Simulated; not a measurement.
# How the atoms of HBr vibrate

HBr (space group Cmc2₁, No. 36), with a = 5.957 Å, b = 4.976 Å and c = 5.032 Å. The arrows show how the atoms move in two of the vibrations at the zone centre; half a period later all arrows turn round. Modes computed with LDA by linear response.

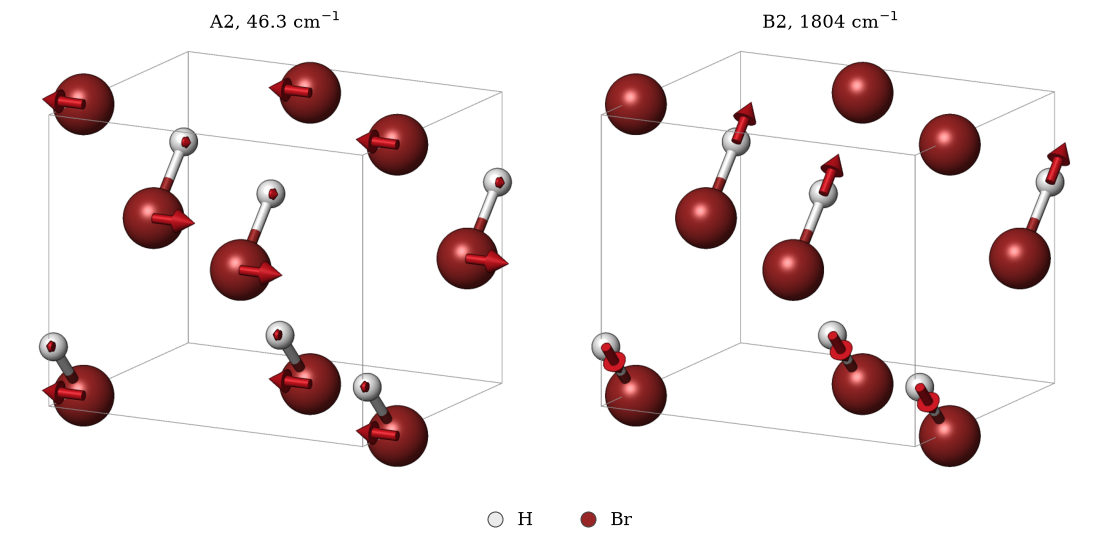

- The A2 mode at 46.3 cm⁻¹: Br has 100 % of the kinetic energy.
- The B2 mode at 1804 cm⁻¹: the Br atoms stay at rest and the H atoms move. It is active in infrared absorption and Raman scattering.
- For polar vibrations these are the transverse frequencies; the longitudinal partner, which the crystal's own electric field lifts, lies higher.

Cost of the run (DFPT phonons and Raman tensors, LDA, HBr, 4 atoms, k-mesh 6×6×4, cutoff 843.6 eV): 73 s of wall time on 8 threads of Arm Neoverse V2, shared host.
